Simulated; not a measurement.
# How the atoms of EuCd₂Sb₂ vibrate

EuCd₂Sb₂, trigonal, space group P3̄m1 (No. 164); a = 4.637 Å and c = 7.330 Å. Drawn are three of the zone-centre modes. The arrows give direction and relative size of each atom's displacement. Modes computed with LDA by linear response (a plane-wave cutoff of 420 eV and 12 × 12 × 6 k-points), at the computed lattice constants.

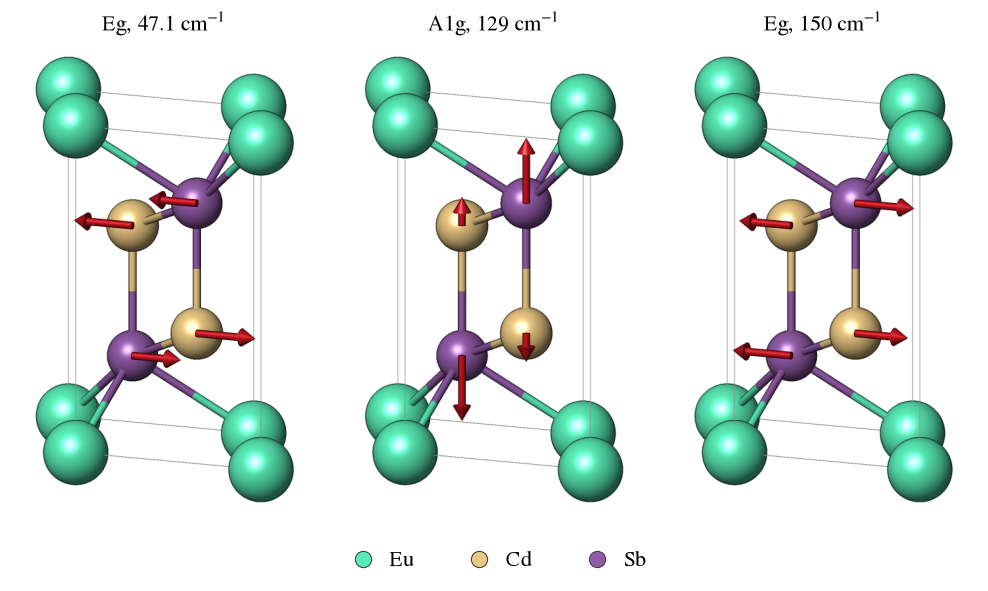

The Eg mode at 47.1 cm⁻¹ is twofold, so the motion can also point elsewhere; in it the Eu atom stays at rest and the Cd atoms and the Sb atoms move. The A1g mode at 129 cm⁻¹: the Eu atom stays at rest and the Cd atoms and the Sb atoms move. The Eg mode at 150 cm⁻¹ is twofold, so the motion can also point elsewhere; in it the Eu atom stays at rest and the Cd atoms and the Sb atoms move.

The run is spin-polarised and ferromagnetic; other magnetic orders weren't compared here.

The run (DFPT phonons, LDA, spin-polarised, EuCd2Sb2, 5 atoms, k-mesh 12×12×6, cutoff 420 eV) took 57 min on 4 threads of Intel Xeon at 2.50GHz (Skylake/Cascade Lake), shared host.
